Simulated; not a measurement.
**Run report: PtTe, single-point calculation**

- system: PtTe (R-3m, 4 atoms in the cell)
- method: DFT PBE, spin-orbit coupling, plane waves, PAW; levels and slopes on a dense k mesh at the converged density

The structure derives from an entry of the Crystallography Open Database. Figures and captions count atoms from 1; the log counts them from 0 in places.

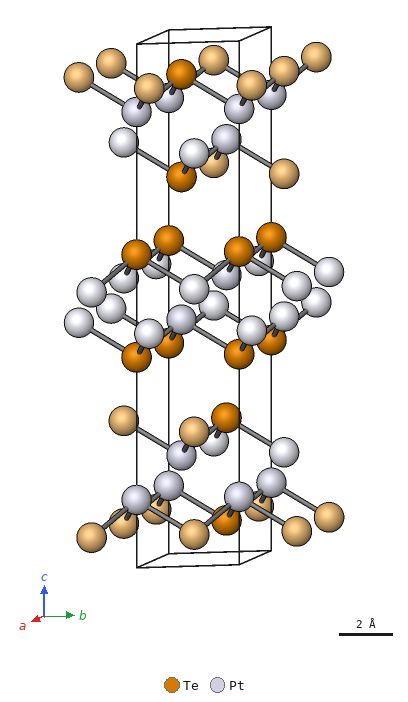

Fig. 1: The input geometry (ball-and-stick view of the cell 3 times as large as that of the calculation, set on its symmetry axes, seen slightly off an axis; neighbours outside the cell are drawn fainter).

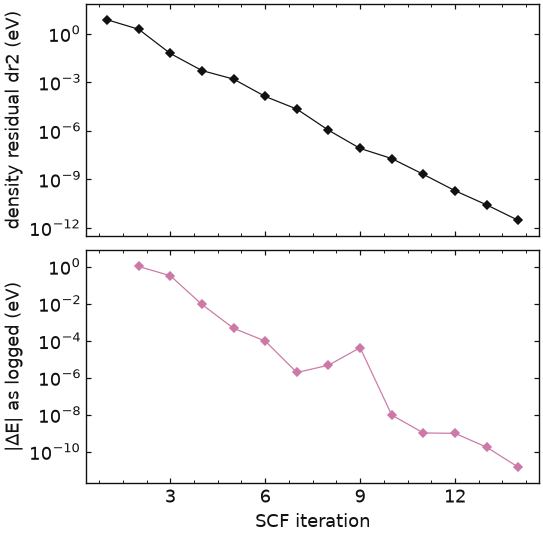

Fig. 2: Convergence of the self-consistent field: density residual dr2 and size of the energy change against the SCF iteration. The residual falls at every step.

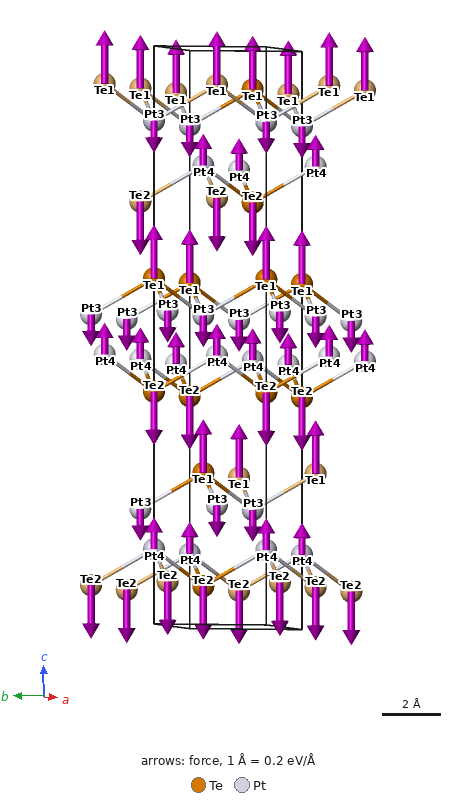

Fig. 3: Forces on the atoms as pink arrows (ball-and-stick view of the cell 3 times as large as that of the calculation, set on its symmetry axes, seen at an oblique angle; neighbours outside the cell are drawn fainter; atoms are numbered from 1 in the order of the input). The largest act on Te1, Te2 (0.37 eV/Å); Pt3, Pt4 (0.22 eV/Å). The geometry is not a stationary point of this energy.

The input that produced these results follows, with the program's output.

The input
```yaml
crystal:
  lattice:
    - [1.98156613, 1.14405774, 6.66103348]
    - [-1.98156613, 1.14405774, 6.66103348]
    - [0.0, -2.28811547, 6.66103348]
  atoms:
    - { symbol: Te, position: [0.598, 0.598, 0.598] }
    - { symbol: Te, position: [0.402, 0.402, 0.402] }
    - { symbol: Pt, position: [0.87033333, 0.87033333, 0.87033333] }
    - { symbol: Pt, position: [0.12966667, 0.12966667, 0.12966667] }
basis:
  ecutwfc: 420
kpoints:
  mp_grid: { grid: [12, 12, 12] }
hamiltonian:
  xc: pbe
scf:
  occupations: { method: gaussian, width: 0.05 }
output:
  forces: true
  eigenvalues: true
  eigenstates:
    nscf_kmesh: { grid: [12, 12, 12] }
    top_band: c12
    de_dk: true
    localisation: true
  stress: true
checkpoint:
  write: ck
  compress: false
  write_wavefunctions: false
  write_every: 100000
magnetization:
  noncollinear: true
  spin_orbit: true
```

Launched with:
```bash
dft run input.yaml --threads 1 --pin off --max-ram 3072MiB --backend cpu --events-out ev --progress --plain --runs-dir out
```

The program's output
```
basis.fft_grid_basis auto: the FFT boxes are laid along the combinations [[1, 0, -1], [0, 1, -1], [0, 0, 1]] of the cell's own vectors, 3.963, 3.963 and 7.043 Å long. The dense box has 27×27×48 points. Along the cell's own vectors, as sized, it would have 48×48×48, 3.16 times as many. Of the 12 symmetry operations that the crystal satisfies within crystal.symmetry.tolerance (time reversal apart; of a slab, those that keep its plane) the dense box along the cell's own vectors carries 12, and the one as laid loses 8 of those. basis.fft_grid_basis: typed keeps the cell's own vectors: state it where this run's energies or levels are differenced outside the engine with another run's, or held beside a run that keeps those vectors.
Engine: dft, aarch64-unknown-linux-gnu
Pseudopotentials: kind: paw_fr
Pseudopotential: Te, paw_fr, valence charge 16, recommended cutoff 420 eV (normal), Te.paw#standard-fr
Pseudopotential: Pt, paw_fr, valence charge 18, recommended cutoff 420 eV (normal), Pt.paw#standard-fr
Functional definition: PBE
  parameter kappa = 0.804
  parameter beta = 0.06672455060314922
  exchange = pbe_x(kappa = kappa, mu = beta*pi^2/3)
  correlation = pbe_c(beta = beta)
non-collinear run that drives no moment, with spin-orbit: no starting moment large enough to seed its density (crystal.atoms[].spin), no starting occupations that ask for one, no magnetisation constraint and no magnetic field, so the semilocal B_xc is pinned to zero
Crystal: 4 atoms, lattice volume = 90.604 Å³
Basis set: ecut = 420 eV, 1775 PW (Γ), FFT grids on a1−a3, a2−a3, a3, exchange–correlation on 54×54×96 points (8 copies of the dense FFT grid, shifted against one another)
Bands: 82, of which v1, the nominal top of the filled ones, is band 68 counted from 1 (67 counted from 0)
Symmetry: 12 space group operations + 12 with time reversal
Magnetic group: BNS 166.98 (UNI 1328), of the structure as read, at distance tolerance 4.5e-5 Å
k-points: 189 of 1728
Projection manifold: j_resolved (fully-relativistic pseudo-atomic orbitals)
Non-local potential: Te, projectors of the file, l = 0: 2, l = 1: 4, l = 2: 4, l = 3: 4
Non-local potential: Pt, projectors of the file, l = 0: 3, l = 1: 4, l = 2: 4, l = 3: 2
PAW form: soft (Blöchl's): semilocal exchange-correlation on the pseudo side does not see the compensation charge
PAW one-centre angular grid: Te, 590 points (default); XC on 64 Gauss nodes
PAW one-centre angular grid: Pt, 590 points (default); XC on 64 Gauss nodes
Initial density: superposition of atomic densities (chi_scale 0.1, normalization cell, long waves kept (reshape's long-wave potential 0.06 eV rms))
Initial wavefunctions: pseudopotential atomic-orbital guess
Functional: x = pbe(κ = 0.804, μ = 0.2195149727645171), c = pbe(β = 0.06672455060314922)
SCF iter   1: F=—  HF=-39083.151861 eV  |F-HF|=—  |Δ(HF+E_count)|=         —  Δρ=7.78e-2  dr2=7.38e0  dr2_m=0.00e0 (ungated)  ethr=3.10e-3  |M|=0.00e0 ∫|m|=0.00e0 μB  |m|>n=0.0e0 m-floor=0.0e0 τ_xc=0.0e0  β_m=0.30  ⟨swp⟩=7.5  Hψ=36981  notcnv=0  defer=380
preconditioner: auto → Kerker (q_TF=auto, 2.601 Å⁻¹)  [metal: Δε(μ)=0.003 eV  Ē_g=8.557 eV  σ=0.050 eV  W_gap=0.04  n_scr=28 (ndim 8)  ℏωp=22.1 eV  f_vac=0.010  D(μ)=2.18/eV (n_scr^D=16)]
spin=Noncollinear: Kerker preconditioning applied to the charge; magnetization (m_x, m_y, m_z) channels mix plain (no charge-response kernel on spin).
SCF iter   2: F=—  HF=-39082.141560 eV  |F-HF|=—  |Δ(HF+E_count)|=    1.01e0  Δρ=4.38e-2  dr2=1.90e0  dr2_m=0.00e0 (ungated)  ethr=3.10e-3  |M|=0.00e0 ∫|m|=0.00e0 μB  |m|>n=0.0e0 m-floor=0.0e0 τ_xc=0.0e0  β_m=0.45  ⟨swp⟩=2.2  Hψ=11731  notcnv=0  defer=1512
SCF iter   3: F=—  HF=-39081.819900 eV  |F-HF|=—  |Δ(HF+E_count)|=   3.22e-1  Δρ=1.17e-2  dr2=6.03e-2  dr2_m=0.00e0 (ungated)  ethr=2.79e-3  |M|=0.00e0 ∫|m|=0.00e0 μB  |m|>n=0.0e0 m-floor=0.0e0 τ_xc=0.0e0  β_m=0.73  ⟨swp⟩=2.0  Hψ=9944  notcnv=0  defer=1512
SCF iter   4: F=—  HF=-39081.828899 eV  |F-HF|=—  |Δ(HF+E_count)|=   9.00e-3  Δρ=2.21e-3  dr2=5.31e-3  dr2_m=0.00e0 (ungated)  ethr=8.86e-5  |M|=0.00e0 ∫|m|=0.00e0 μB  |m|>n=0.0e0 m-floor=0.0e0 τ_xc=0.0e0  β_m=0.74  ⟨swp⟩=2.5  Hψ=13809  notcnv=0  defer=1562
SCF iter   5: F=—  HF=-39081.828435 eV  |F-HF|=—  |Δ(HF+E_count)|=   4.64e-4  Δρ=8.57e-4  dr2=1.57e-3  dr2_m=0.00e0 (ungated)  ethr=7.82e-6  |M|=0.00e0 ∫|m|=0.00e0 μB  |m|>n=0.0e0 m-floor=0.0e0 τ_xc=0.0e0  β_m=0.87  ⟨swp⟩=1.9  Hψ=9651  notcnv=0  defer=1562
SCF iter   6: F=—  HF=-39081.828340 eV  |F-HF|=—  |Δ(HF+E_count)|=   9.51e-5  Δρ=2.10e-4  dr2=1.33e-4  dr2_m=0.00e0 (ungated)  ethr=2.30e-6  |M|=0.00e0 ∫|m|=0.00e0 μB  |m|>n=0.0e0 m-floor=0.0e0 τ_xc=0.0e0  β_m=0.90  ⟨swp⟩=2.1  Hψ=9722  notcnv=0  defer=1562
SCF iter   7: F=—  HF=-39081.828342 eV  |F-HF|=—  |Δ(HF+E_count)|=   1.90e-6  Δρ=8.87e-5  dr2=2.20e-5  dr2_m=0.00e0 (ungated)  ethr=1.95e-7  |M|=0.00e0 ∫|m|=0.00e0 μB  |m|>n=0.0e0 m-floor=0.0e0 τ_xc=0.0e0  β_m=0.95  ⟨swp⟩=2.6  Hψ=10738  notcnv=0  defer=1562
SCF iter   8: F=—  HF=-39081.828346 eV  |F-HF|=—  |Δ(HF+E_count)|=   4.68e-6  Δρ=2.30e-5  dr2=1.09e-6  dr2_m=0.00e0 (ungated)  ethr=3.23e-8  |M|=0.00e0 ∫|m|=0.00e0 μB  |m|>n=0.0e0 m-floor=0.0e0 τ_xc=0.0e0  β_m=0.98  ⟨swp⟩=2.0  Hψ=9964  notcnv=0  defer=1562
SCF iter   9: F=—  HF=-39081.828388 eV  |F-HF|=—  |Δ(HF+E_count)|=   4.16e-5  Δρ=7.80e-6  dr2=8.13e-8  dr2_m=0.00e0 (ungated)  ethr=1.61e-9  |M|=0.00e0 ∫|m|=0.00e0 μB  |m|>n=0.0e0 m-floor=0.0e0 τ_xc=0.0e0  β_m=0.99  ⟨swp⟩=2.0  Hψ=9970  notcnv=0  defer=1562
SCF iter  10: F=—  HF=-39081.828388 eV  |F-HF|=—  |Δ(HF+E_count)|=   9.55e-9  Δρ=3.10e-6  dr2=1.92e-8  dr2_m=0.00e0 (ungated)  ethr=1.20e-10  |M|=0.00e0 ∫|m|=0.00e0 μB  |m|>n=0.0e0 m-floor=0.0e0 τ_xc=0.0e0  β_m=0.99  ⟨swp⟩=2.0  Hψ=9896  notcnv=0  defer=1562
SCF iter  11: F=—  HF=-39081.828388 eV  |F-HF|=—  |Δ(HF+E_count)|=   1.03e-9  Δρ=9.80e-7  dr2=2.03e-9  dr2_m=0.00e0 (ungated)  ethr=2.82e-11  |M|=0.00e0 ∫|m|=0.00e0 μB  |m|>n=0.0e0 m-floor=0.0e0 τ_xc=0.0e0  β_m=1.00  ⟨swp⟩=2.1  Hψ=9111  notcnv=0  defer=1562
SCF iter  12: F=—  HF=-39081.828388 eV  |F-HF|=—  |Δ(HF+E_count)|=  9.82e-10  Δρ=3.69e-7  dr2=1.97e-10  dr2_m=0.00e0 (ungated)  ethr=2.99e-12  |M|=0.00e0 ∫|m|=0.00e0 μB  |m|>n=0.0e0 m-floor=0.0e0 τ_xc=0.0e0  β_m=1.00  ⟨swp⟩=2.0  Hψ=9921  notcnv=0  defer=1562
SCF iter  13: F=—  HF=-39081.828388 eV  |F-HF|=—  |Δ(HF+E_count)|=  1.75e-10  Δρ=1.38e-7  dr2=2.63e-11  dr2_m=0.00e0 (ungated)  ethr=1.00e-12  |M|=0.00e0 ∫|m|=0.00e0 μB  |m|>n=0.0e0 m-floor=0.0e0 τ_xc=0.0e0  β_m=1.00  ⟨swp⟩=2.0  Hψ=8617  notcnv=0  defer=1562
SCF iter  14: F=-39081.828388 eV  HF=-39081.828388 eV  |F-HF|=7.28e-12  |Δ(HF+E_count)|=  1.46e-11  Δρ=4.89e-8  dr2=2.89e-12  dr2_m=0.00e0 (ungated)  ethr=1.00e-12  |M|=0.00e0 ∫|m|=0.00e0 μB  |m|>n=0.0e0 m-floor=0.0e0 τ_xc=0.0e0  ⟨swp⟩=12.5  Hψ=40871  notcnv=0
SCF 1 converged in 14 iterations: F = -39081.828388 eV  dr2 = 2.89e-12
  greatest PAW one-centre occupation: 1.000 electrons in one spin orbital (limit 2), on the Pt atom at site 3 (counted from 0), in its partial waves of l = 0
NSCF: frozen V_eff on 189 k-points
SCF converged after 14 iterations
Magnetization: |M| = 0.0000 μB,  M = (+0.0000, +0.0000, +0.0000) μB
Absolute magnetization: 0.0000 μB (∫|m|)
  site 0: m = (+0.0000, +0.0000, +0.0000) μB, |m| = 0.0000 μB  (R = 1.07 Å)
  site 1: m = (+0.0000, +0.0000, +0.0000) μB, |m| = 0.0000 μB  (R = 1.07 Å)
  site 2: m = (+0.0000, +0.0000, +0.0000) μB, |m| = 0.0000 μB  (R = 1.07 Å)
  site 3: m = (+0.0000, +0.0000, +0.0000) μB, |m| = 0.0000 μB  (R = 1.07 Å)
Free energy (F): -39081.828388 eV
Harris-Foulkes:  -39081.828388 eV  (|F-HF|=7.28e-12)
Internal energy: -39081.826424 eV  (E = F + TS)
E sigma→0 (E₀):  -39081.827406 eV
Entropy (-TS):   -0.001964 eV (-0.491 meV/atom)
Fermi energy:    14.591596 eV
--- Per-component energies (eV) ---
  E_band       = -935.514638
  E_kinetic    = 1641.680532
  E_local      = -6971.763254  (includes V_loc(G=0)·N_el)
  E_nonlocal   = -244.494515
  E_hartree    = 3393.192531
  E_xc         = -774.926123
  E_vxc        = -817.697341  (∫ρ·V_xc dr)
  E_paw        = -28292.604840  (= ΣΔE_a)
  E_vpaw       = -1329.624977  (= ΣTr[D̂ρ^β])
  E_aug_tail   = -0.000096  (compensation charges beyond the density's cutoff)
  E_ewald      = -7832.910659
  E_smearing   = -0.001964  (= −TS)
  E_closure    = -0.000000  (closes the sum)
  Σ components = -39081.828388   (vs F -39081.828388, Δ=0.00e0)
--- Forces (eV/Å), atoms counted from 1 ---
  atom   1  Te    -0.00000000     0.00000000     0.37113422
  atom   2  Te     0.00000000    -0.00000000    -0.37113422
  atom   3  Pt    -0.00000000    -0.00000000    -0.22050206
  atom   4  Pt     0.00000000     0.00000000     0.22050206
  max |Σ_I F_I| component: 1.45e-18 eV/Å
--- Stress (GPa, compression-positive) ---
        5.235579      -0.000000       0.000000
       -0.000000       5.235579      -0.000000
        0.000000      -0.000000       4.258391
  P = ⅓ Tr σ = 4.9098 GPa (49.098 kbar)
--- Band table (eV; the first three rows and the last of 189) ---
  k-point 0: bands = ["-83.6834", "-83.6834", "-83.6618", "-83.6618", "-49.0618", "-49.0618", "-48.9990", "-48.9990", "-34.2208", "-34.2208", "-34.0994", "-34.0994", "-34.0551", "-34.0551", "-33.9578", "-33.9578", "-23.5672", "-23.5672", "-23.5661", "-23.5661", "-23.5506", "-23.5506", "-23.5463", "-23.5463", "-22.1105", "-22.1105", "-22.1091", "-22.1091", "-22.0948", "-22.0948", "-22.0893", "-22.0893", "-22.0824", "-22.0824", "-22.0801", "-22.0801", "1.2887", "1.2887", "2.8398", "2.8398", "7.7743", "7.7743", "8.9448", "8.9448", "9.0037", "9.0037", "9.3947", "9.3947", "9.8175", "9.8175", "10.1516", "10.1516", "11.2951", "11.2951", "11.8696", "11.8696", "12.2916", "12.2916", "12.5411", "12.5411", "13.2043", "13.2043", "14.8320", "14.8320", "15.4729", "15.4729", "15.5842", "15.5842", "16.0338", "16.0338", "17.3906", "17.3906", "17.5945", "17.5945", "19.2235", "19.2235", "20.1352", "20.1352", "21.0321", "21.0321", "21.3542", "21.3542"]
  k-point 1: bands = ["-83.6830", "-83.6830", "-83.6621", "-83.6621", "-49.0609", "-49.0609", "-49.0000", "-49.0000", "-34.2198", "-34.2198", "-34.1043", "-34.1043", "-34.0508", "-34.0508", "-33.9587", "-33.9587", "-23.5672", "-23.5672", "-23.5661", "-23.5661", "-23.5505", "-23.5505", "-23.5463", "-23.5463", "-22.1104", "-22.1104", "-22.1089", "-22.1089", "-22.0948", "-22.0948", "-22.0895", "-22.0895", "-22.0822", "-22.0822", "-22.0800", "-22.0800", "1.3609", "1.3609", "2.8645", "2.8645", "7.8490", "7.8490", "8.9724", "8.9724", "9.0249", "9.0249", "9.3949", "9.3949", "9.8483", "9.8483", "10.1243", "10.1243", "11.1943", "11.1943", "11.6185", "11.6185", "12.3855", "12.3855", "12.5295", "12.5295", "13.2310", "13.2310", "14.3749", "14.3749", "15.1723", "15.1723", "15.8938", "15.8938", "16.4114", "16.4114", "16.8962", "16.8962", "17.3140", "17.3140", "19.5520", "19.5520", "20.2033", "20.2033", "20.9664", "20.9664", "21.3191", "21.3191"]
  k-point 2: bands = ["-83.6821", "-83.6821", "-83.6630", "-83.6630", "-49.0583", "-49.0583", "-49.0029", "-49.0029", "-34.2169", "-34.2169", "-34.1151", "-34.1151", "-34.0420", "-34.0420", "-33.9612", "-33.9612", "-23.5671", "-23.5671", "-23.5661", "-23.5661", "-23.5503", "-23.5503", "-23.5464", "-23.5464", "-22.1100", "-22.1100", "-22.1083", "-22.1083", "-22.0949", "-22.0949", "-22.0900", "-22.0900", "-22.0819", "-22.0819", "-22.0796", "-22.0796", "1.5677", "1.5677", "2.9376", "2.9376", "8.0344", "8.0344", "8.9936", "8.9936", "9.0391", "9.0391", "9.3801", "9.3801", "9.9719", "9.9719", "10.1058", "10.1058", "11.0359", "11.0359", "11.2786", "11.2786", "12.3783", "12.3783", "12.5088", "12.5088", "13.1650", "13.1650", "13.6183", "13.6183", "14.9741", "14.9741", "15.4078", "15.4078", "16.1316", "16.1316", "16.8185", "16.8185", "17.2822", "17.2822", "19.7132", "19.7132", "20.2755", "20.2755", "20.8730", "20.8730", "21.6055", "21.6055"]
  k-point 188: bands = ["-83.6834", "-83.6834", "-83.6618", "-83.6618", "-49.0618", "-49.0618", "-48.9990", "-48.9990", "-34.2208", "-34.2208", "-34.0994", "-34.0994", "-34.0551", "-34.0551", "-33.9578", "-33.9578", "-23.5674", "-23.5674", "-23.5660", "-23.5660", "-23.5500", "-23.5500", "-23.5470", "-23.5470", "-22.1104", "-22.1104", "-22.1092", "-22.1092", "-22.0951", "-22.0951", "-22.0890", "-22.0890", "-22.0815", "-22.0815", "-22.0811", "-22.0811", "1.8682", "1.8682", "1.9767", "1.9767", "8.9687", "8.9687", "9.0064", "9.0064", "9.0291", "9.0291", "9.3518", "9.3518", "9.7308", "9.7308", "9.9296", "9.9296", "11.0820", "11.0820", "11.8821", "11.8821", "12.3863", "12.3863", "12.5356", "12.5356", "13.1314", "13.1314", "13.2287", "13.2287", "15.3289", "15.3289", "16.2431", "16.2431", "16.5043", "16.5043", "16.6558", "16.6558", "18.2079", "18.2079", "19.1605", "19.1605", "19.4115", "19.4115", "21.0959", "21.0959", "21.5968", "21.5968"]
--- Fermi surface from the table of eigenstates, both spin states counted (twice the sheets' area in a run without spin) ---
  How far the three rows differ hints at the mesh's error and does not bound it.
  reading                E - E_F (eV)   area (Å⁻²)  resistivity times mean free path along x, y, z (Ω·m²), under one mean free path over the surface
  by tetrahedra                0.0047       25.313  1.0408e-15  1.0408e-15  1.7784e-15
  by the states' slopes        0.0234       24.852  1.0606e-15  1.0606e-15  1.8081e-15
  on every second point       -0.0138       25.602  1.0980e-15  1.0980e-15  1.4474e-15
```

Key numbers

```csv
quantity,value
outcome,converged
space group (tolerance 0.01 Å),R-3m (166)
electrons treated,68
free energy,−39081.8284 eV
Fermi energy,14.592 eV
net moment of the cell,0.00 μB
integrated absolute moment,0.00 μB
pressure,4.91 GPa
largest force (length of the vector),0.371 eV/Å
hardware,"1 thread of Arm Neoverse V2, 24 GiB of memory available, shared host"
wall time,11 min
peak memory,1.9 GiB
```
